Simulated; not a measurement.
Input

```
crystal:
  lattice:
    - [0.0, -3.864024, 0.0]
    - [3.864024, 0.0, 0.0]
    - [-1.932012, 1.932012, 6.236601]
  atoms:
    - { symbol: Sr, position: [0.360131, 0.360131, 0.720262] }
    - { symbol: La, position: [0.639448, 0.639448, 0.278896] }
    - { symbol: Ni, position: [0.996774, 0.996774, 0.993548], spin: 2.0 }
    - { symbol: O, position: [0.163223, 0.163223, 0.326446] }
    - { symbol: O, position: [0.828714, 0.828714, 0.657428] }
    - { symbol: O, position: [0.505856, 0.005856, 0.011712] }
    - { symbol: O, position: [0.005856, 0.505856, 0.011712] }
magnetization:
  spin_polarized: true
basis:
  ecutwfc: 500
  fft_grid_basis: typed
kpoints:
  mp_grid: { grid: [8, 8, 8] }
hamiltonian:
  xc: r2scan
  pseudopotentials: { kind: paw }
scf:
  occupations: { method: gaussian, width: 0.05 }
output:
  forces: true
  stress: true
  eigenvalues: true
  bader: true
  write_density: true
  volumetric_format: npy
  populations: true
  elf: true
```

Run with:

```sh
dft run input.yaml --threads 2 --pin off --max-ram 4096MiB --backend cpu --events-out ev --progress --plain --runs-dir out
```

The picture shows the conventional cell (a = 3.86 Å, b = 3.86 Å, c = 12.47 Å, α = 90.00°, β = 90.00°, γ = 90.00°).

Space group I4mm; not relaxed (largest force 0.4 eV/Å); the calculation finds a residual pressure of about −4 GPa at this fixed cell; spin-polarised. It comes out metallic at this level (no Hubbard term), which in such compounds can be an artefact. Net moment 1.0 μB in the 7-atom cell of the calculation; other magnetic orders weren't tried. r2SCAN tends to overestimate the moments of metals. The cell comes from a database of computed structures, not from a measurement.

Level of theory: DFT r2SCAN, scalar-relativistic, plane waves, PAW.

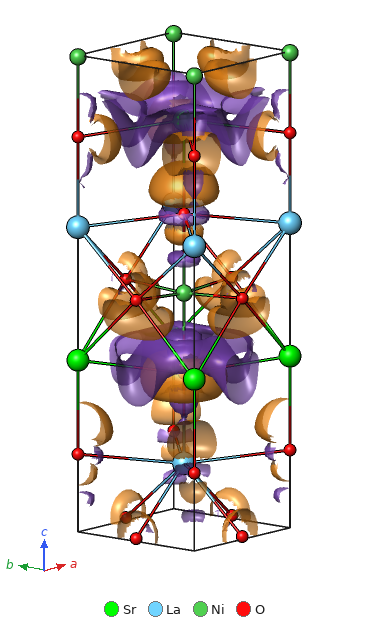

SrLaNiO4. Density of the crystal less the densities of its Sr sublattice and of the rest (La, Ni and O), each computed alone with the atoms in place (the rest with spin, the Sr sublattice without): orange surfaces at +0.02 and purple ones at −0.02 e/Å³, in the conventional cell seen at an oblique angle (the regions close to the nuclei are left out). Cores are masked to 1.0 Å (Sr), 1.0 Å (La), 0.8 Å (Ni) and 0.6 Å (O).

In a PAW calculation such maps are meaningful between the atoms, not at the nuclei.

**Which way does charge flow, and where does it go?**

Over the whole cell, outside the masked cores, the largest gain, 0.14 e/Å³, lies 0.7 Å from an oxygen nucleus, and the largest loss lies at the edge of the masked core of O.
About 0.7 e is rearranged for each Sr atom.
By Bader's partition Sr carries +1.59 e, so it gives electrons to the rest.

**How much energy binds the Sr sublattice to the rest, with both frozen?**

E(crystal) − E(Sr sublattice) − E(rest) is −10.5 eV for each Sr atom (negative: bound). The references are the frozen sublattices, not the elements, so this isn't a formation energy. A moment in a sublattice run without spin would make it less negative.

Run times: 4.3 min (whole crystal), 7.4 min (the rest) and 14 s (sublattice Sr), on 2 threads of Arm Neoverse N1, with other jobs on the host.
